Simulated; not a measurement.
**Ni3Hg: structure types compared**

Aim: relax 2 candidate structures of Ni3Hg by the same steps and rank them by energy.

Program: an electronic-structure code. Level of theory: DFT PBE, scalar-relativistic, plane waves, PAW. These are calculated values, not measurements.

1 further run of the same task is left out (it didn't finish).

## Step 1: The structure to begin with

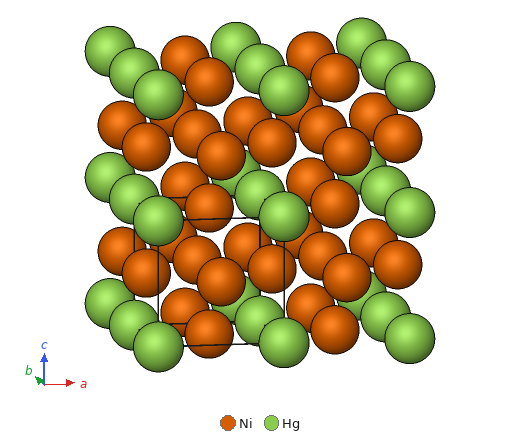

The starting structure, seen slightly off an axis (nickel orange, mercury green). 2×2×2 cells are drawn. Atoms on the faces are drawn again on the opposite ones.

As a file:

```
Ni Hg
1.0
     3.74491    0.00000    0.00000
     0.00000    3.74491    0.00000
     0.00000    0.00000    3.74491
Ni Hg
3 1
Direct
  0.00000 0.50000 0.50000
  0.50000 0.00000 0.50000
  0.50000 0.50000 0.00000
  0.00000 0.00000 0.00000
```

This is candidate A: structure listed in a database for this formula (Pm-3m, No. 221).

## Step 2: Probe: one point at the start (candidate A)

The input, input.yaml:

```yaml
crystal:
  lattice:
    - [3.744911, 0.0, 0.0]
    - [0.0, 3.744911, 0.0]
    - [0.0, 0.0, 3.744911]
  atoms:
    - { symbol: Ni, position: [0.0, 0.5, 0.5], spin: 2.0 }
    - { symbol: Ni, position: [0.5, 0.0, 0.5], spin: 2.0 }
    - { symbol: Ni, position: [0.5, 0.5, 0.0], spin: 2.0 }
    - { symbol: Hg, position: [0.0, 0.0, 0.0] }
basis:
  ecutwfc: 420
kpoints:
  mp_grid: { grid: [6, 6, 6] }
hamiltonian:
  xc: pbe
scf:
  occupations: { method: gaussian, width: 0.1 }
  lower_state_search: "off"
output:
  forces: true
  stress: true
  eigenvalues: true
  populations: true
magnetization:
  spin_polarized: true
```

Command:

```console
$ dft run input.yaml --threads 1 --pin off --max-ram 2560MiB --backend cpu --events-out ev --progress --plain --runs-dir out
```

Output:

```text
Warning: RAYON_NUM_THREADS=1 ignored (pool sized by the plan → 1); use --threads N
Engine: dft, aarch64-unknown-linux-gnu
Pseudopotentials: kind: paw
Pseudopotential: Ni, paw, valence charge 18, recommended cutoff 420 eV (normal), Ni.paw
Pseudopotential: Hg, paw, valence charge 20, recommended cutoff 420 eV (normal), Hg.paw
Functional definition: PBE
  parameter kappa = 0.804
  parameter beta = 0.06672455060314922
  exchange = pbe_x(kappa = kappa, mu = beta*pi^2/3)
  correlation = pbe_c(beta = beta)
Crystal: 4 atoms, lattice volume = 52.520 Å³
Basis set: ecut = 420 eV, 1021 PW (Γ), exchange–correlation on 54×54×54 points (8 copies of the dense FFT grid, shifted against one another)
Bands: 48, of which v1, the nominal top of the filled ones, is band 37 counted from 1 (36 counted from 0)
Symmetry: 48 space group operations
Space group: Pm-3m (ITA 221), of the structure as read, at distance tolerance 3.7e-5 Å
Magnetic group: BNS 221.92 (UNI 1594), of the structure as read, at distance tolerance 3.7e-5 Å
k-points: 20 of 216
Non-local potential: Ni, projectors of the file, l = 0: 3, l = 1: 2, l = 2: 3, l = 3: 1
Non-local potential: Hg, projectors of the file, l = 0: 3, l = 1: 2, l = 2: 2, l = 3: 1
PAW form: soft (Blöchl's): semilocal exchange-correlation on the pseudo side does not see the compensation charge
PAW one-centre angular grid: Ni, 590 points (default); XC on 64 Gauss nodes
PAW one-centre angular grid: Hg, 590 points (default); XC on 64 Gauss nodes
Initial density: superposition of atomic densities (chi_scale 0.1, normalization cell)
Starting moments: Σ|m| = 6 μB on 3 of 4 sites
Initial wavefunctions: pseudopotential atomic-orbital guess
Functional: x = pbe(κ = 0.804, μ = 0.2195149727645171), c = pbe(β = 0.06672455060314922)
SCF iter   1: F=—  HF=-31333.685942 eV  |F-HF|=—  |Δ(HF+E_count)|=         —  Δρ=2.36e-1 (↑7.97e-2 ↓2.36e-1)  dr2=1.99e1  dr2_m=1.06e1  M=1.548 μB ∫|m|=1.955 μB  β_m=0.30  ethr=3.10e-3  ⟨swp⟩=6.3  Hψ=6389  notcnv=0  defer=7
preconditioner: auto → Kerker (q_TF=auto, 2.889 Å⁻¹)  [metal: Δε(μ)=0.009 eV  Ē_g=11.506 eV  σ=0.100 eV  W_gap=0.05  n_scr=18 (ndim 8)  ℏωp=33.2 eV  f_vac=0.000  D(μ)=6.68/eV (n_scr^D=92)]
spin=Collinear: Kerker preconditioning applied to the charge; magnetization (m = ρ↑ − ρ↓) channel mixes plain (no charge-response kernel on spin).
SCF iter   2: F=—  HF=-31331.606579 eV  |F-HF|=—  |Δ(HF+E_count)|=    2.08e0  Δρ=1.24e-1 (↑1.24e-1 ↓1.14e-1)  dr2=2.17e0  dr2_m=6.55e0  M=2.359 μB ∫|m|=2.816 μB  β_m=0.30  ethr=3.10e-3  ⟨swp⟩=3.9  Hψ=4164  notcnv=0  defer=162
Mixer restart at iter 2: flushing history
spin-set hold released at iteration 2 (the charge has settled, or the pull on large starting moments outlasts its swing): the magnetisation degrees of freedom join the quasi-Newton model from the next iteration; the mixer history was flushed
SCF iter   3: F=—  HF=-31331.623372 eV  |F-HF|=—  |Δ(HF+E_count)|=   1.68e-2  Δρ=1.08e-1 (↑8.82e-2 ↓1.08e-1)  dr2=1.73e0  dr2_m=4.52e0  M=2.003 μB ∫|m|=2.450 μB  β_m=0.59  ethr=2.94e-3  ⟨swp⟩=2.0  Hψ=2484  notcnv=0  defer=162
SCF iter   4: F=—  HF=-31333.370223 eV  |F-HF|=—  |Δ(HF+E_count)|=    1.75e0  Δρ=9.45e-2 (↑9.45e-2 ↓8.31e-2)  dr2=8.92e0  dr2_m=1.64e-2  M=1.557 μB ∫|m|=1.874 μB  β_m=0.47  ethr=2.34e-3  ⟨swp⟩=3.4  Hψ=3479  notcnv=0  defer=162
SCF iter   5: F=—  HF=-31331.804765 eV  |F-HF|=—  |Δ(HF+E_count)|=    1.57e0  Δρ=1.37e-2 (↑9.59e-3 ↓1.37e-2)  dr2=1.48e-1  dr2_m=9.51e-3  M=1.182 μB ∫|m|=1.450 μB  β_m=0.68  ethr=2.34e-3  ⟨swp⟩=3.0  Hψ=3918  notcnv=0  defer=145
SCF iter   6: F=—  HF=-31331.804494 eV  |F-HF|=—  |Δ(HF+E_count)|=   2.71e-4  Δρ=5.39e-3 (↑5.39e-3 ↓2.10e-3)  dr2=1.19e-2  dr2_m=4.74e-3  M=1.246 μB ∫|m|=1.465 μB  β_m=0.81  ethr=2.00e-4  ⟨swp⟩=2.1  Hψ=2640  notcnv=0  defer=148
SCF iter   7: F=—  HF=-31331.802819 eV  |F-HF|=—  |Δ(HF+E_count)|=   1.68e-3  Δρ=1.46e-3 (↑5.62e-4 ↓1.46e-3)  dr2=1.83e-3  dr2_m=1.97e-4  M=1.216 μB ∫|m|=1.397 μB  β_m=0.91  ethr=1.61e-5  ⟨swp⟩=2.1  Hψ=2612  notcnv=0  defer=148
SCF iter   8: F=—  HF=-31331.802716 eV  |F-HF|=—  |Δ(HF+E_count)|=   1.03e-4  Δρ=5.17e-4 (↑5.17e-4 ↓3.46e-4)  dr2=3.43e-4  dr2_m=6.97e-6  M=1.211 μB ∫|m|=1.384 μB  β_m=0.95  ethr=2.47e-6  ⟨swp⟩=2.0  Hψ=2111  notcnv=0  defer=148
SCF iter   9: F=—  HF=-31331.802655 eV  |F-HF|=—  |Δ(HF+E_count)|=   6.14e-5  Δρ=2.66e-4 (↑6.53e-5 ↓2.66e-4)  dr2=3.40e-5  dr2_m=5.43e-6  M=1.217 μB ∫|m|=1.386 μB  β_m=0.98  ethr=4.64e-7  ⟨swp⟩=2.0  Hψ=2270  notcnv=0  defer=148
SCF iter  10: F=—  HF=-31331.802658 eV  |F-HF|=—  |Δ(HF+E_count)|=   3.19e-6  Δρ=9.74e-5 (↑3.31e-5 ↓9.74e-5)  dr2=5.73e-6  dr2_m=5.97e-7  M=1.217 μB ∫|m|=1.387 μB  β_m=0.97  ethr=4.59e-8  ⟨swp⟩=1.2  Hψ=1820  notcnv=0  defer=148
SCF iter  11: F=—  HF=-31331.802657 eV  |F-HF|=—  |Δ(HF+E_count)|=   7.60e-7  Δρ=2.10e-5 (↑1.89e-5 ↓2.10e-5)  dr2=4.84e-7  dr2_m=9.61e-9  M=1.217 μB ∫|m|=1.388 μB  β_m=0.99  ethr=7.74e-9  ⟨swp⟩=2.0  Hψ=2295  notcnv=0  defer=148
SCF iter  12: F=-31331.802657 eV  HF=-31331.802657 eV  |F-HF|=1.37e-8  |Δ(HF+E_count)|=   2.20e-8  Δρ=5.20e-6 (↑5.20e-6 ↓4.27e-6)  dr2=2.20e-8  dr2_m=9.81e-10  M=1.217 μB ∫|m|=1.388 μB  ethr=1.35e-10  ⟨swp⟩=10.0  Hψ=8110  notcnv=0
SCF 1 converged in 12 iterations: F = -31331.802657 eV  dr2 = 2.20e-8
SCF converged after 12 iterations
Magnetization: 1.2166 μB (37.6083 up, 36.3917 down)
Absolute magnetization: 1.3890 μB (∫|ρ↑−ρ↓|, with the PAW one-centre terms)
Spin contamination: 0.0144 ħ² per cell (⟨S²⟩ above its minimum at these occupations)
Per-site moments (μB) at R_I (Å): [(0.4301133847073853, 1.0923214347540393), (0.4301133847073857, 1.0923214347540393), (0.43011338470738575, 1.0923214347540393), (-0.004477516820517103, 1.0923214347540393)]
Free energy (F): -31331.802657 eV
Harris-Foulkes:  -31331.802657 eV  (|F-HF|=1.37e-8)
Internal energy: -31331.777664 eV  (E = F + TS)
E sigma→0 (E₀):  -31331.790161 eV
Entropy (-TS):   -0.024993 eV (-6.248 meV/atom)
Fermi energy:    18.159637 eV
--- Per-component energies (eV) ---
  E_band       = -1159.854740
  E_kinetic    = 1453.560087
  E_local      = -12778.872041  (includes V_loc(G=0)·N_el)
  E_nonlocal   = 1992.713188
  E_hartree    = 5400.845119
  E_xc         = -474.156789
  E_vxc        = -589.599281  (∫ρ·V_xc dr)
  E_paw        = -14845.566974  (= ΣΔE_a)
  E_vpaw       = -2039.332072  (= ΣTr[D̂ρ^β])
  E_aug_tail   = 0.002280  (compensation charges beyond the density's cutoff)
  E_ewald      = -12080.302535
  E_smearing   = -0.024993  (= −TS)
  E_closure    = 0.000000  (closes the sum)
  Σ components = -31331.802657   (vs F -31331.802657, Δ=0.00e0)
--- Forces (eV/Å), atoms counted from 1 ---
  atom   1  Ni     0.00000000    -0.00000000     0.00000000
  atom   2  Ni     0.00000000    -0.00000000     0.00000000
  atom   3  Ni     0.00000000    -0.00000000     0.00000000
  atom   4  Hg    -0.00000000     0.00000000    -0.00000000
  max |Σ_I F_I| component: 1.77e-28 eV/Å
--- Stress (GPa, compression-positive) ---
        1.016091       0.000000       0.000000
       -0.000000       1.016091      -0.000000
        0.000000      -0.000000       1.016091
  P = ⅓ Tr σ = 1.0161 GPa (10.161 kbar)
--- Band table (eV; the first three rows and the last of 40) ---
  k-point 0 ↑: bands = ["-97.1304", "-84.8302", "-84.8160", "-84.8160", "-45.5757", "-45.5757", "-45.5757", "-45.2736", "-45.2736", "-45.2736", "-45.2054", "-45.2054", "-45.2054", "-45.1847", "-45.1847", "-45.1847", "8.4342", "10.0008", "10.0008", "10.5984", "10.5984", "10.5984", "14.3699", "15.6991", "15.6991", "15.6991", "16.3110", "16.3110", "17.3918", "17.3918", "17.3918", "17.6018", "17.6018", "17.7822", "17.8699", "17.8699", "17.8699", "19.5549", "19.5549", "19.5549", "24.3437", "26.1232", "26.1232", "29.7168", "29.7168", "29.7168", "30.9673", "30.9673"]
  k-point 1 ↑: bands = ["-97.1304", "-84.8294", "-84.8169", "-84.8160", "-45.5737", "-45.5737", "-45.5726", "-45.2726", "-45.2726", "-45.2711", "-45.2059", "-45.2059", "-45.2055", "-45.1913", "-45.1872", "-45.1872", "8.7551", "10.0638", "10.1541", "10.6175", "10.6175", "10.6242", "14.4286", "15.6607", "15.7317", "15.7317", "16.0501", "16.3777", "16.9582", "16.9582", "17.3808", "17.4474", "17.5593", "17.5818", "17.5818", "17.6910", "17.8701", "18.1480", "20.5444", "20.5444", "24.8745", "26.1422", "27.7761", "29.0365", "29.0745", "29.0745", "29.6015", "30.9427"]
  k-point 2 ↑: bands = ["-97.1304", "-84.8272", "-84.8190", "-84.8160", "-45.5696", "-45.5696", "-45.5661", "-45.2707", "-45.2707", "-45.2641", "-45.2067", "-45.2058", "-45.2056", "-45.2056", "-45.1935", "-45.1935", "9.5051", "10.1942", "10.6576", "10.6576", "10.6769", "10.7015", "13.9641", "15.2265", "15.5815", "15.7198", "15.7198", "16.4911", "16.4911", "16.5676", "16.7903", "17.2060", "17.2060", "17.2726", "17.3385", "17.3601", "17.5795", "17.8706", "22.3813", "22.3813", "25.3036", "26.2167", "26.9698", "26.9698", "27.5547", "27.9690", "31.6804", "32.3225"]
  k-point 19 ↓: bands = ["-97.1291", "-84.2952", "-84.2952", "-84.2952", "-45.5695", "-45.5695", "-45.5695", "-44.7541", "-44.7496", "-44.7496", "-44.7496", "-44.6945", "-44.6945", "-44.6945", "-44.6586", "-44.6586", "10.0615", "10.0615", "10.0615", "11.1996", "11.1996", "12.7770", "15.8599", "15.8599", "15.8599", "16.7248", "16.7248", "16.7248", "16.9757", "16.9757", "16.9757", "17.7066", "17.7066", "17.7066", "17.7665", "17.7805", "17.7805", "18.3037", "18.3037", "18.3037", "20.9560", "23.0123", "23.0123", "23.0123", "36.0933", "36.0933", "36.0933", "37.0326"]
--- Löwdin populations: 4 sites ---
  site symbol       q [e]    m [muB]
     0     Ni     17.9164     0.4232
     1     Ni     17.9164     0.4232
     2     Ni     17.9164     0.4232
     3     Hg     19.1592     0.0164
  spilling = 0.014752 (of n_electrons = 74.000000)
```

It took 8.7 s on 1 thread of Arm Neoverse V2, shared host; peak memory 0.36 GiB.

By site:

| atom | moment in the atom's sphere (μB) | Löwdin electrons |
| --- | --- | --- |
| Ni1 | 0.43 | 17.92 |
| Ni2 | 0.43 | 17.92 |
| Ni3 | 0.43 | 17.92 |
| Hg4 | 0.00 | 19.16 |

The Löwdin counts miss 1.09 of the 74 electrons, which the atomic orbitals do not span, so they are no charges.

From the probe: pressure 1.0 GPa, largest force 0.00 eV/Å, gap on this mesh none (metal). By this gap the next run takes a mesh of 12×12×12.

(Part 1 of 3 ends here.)
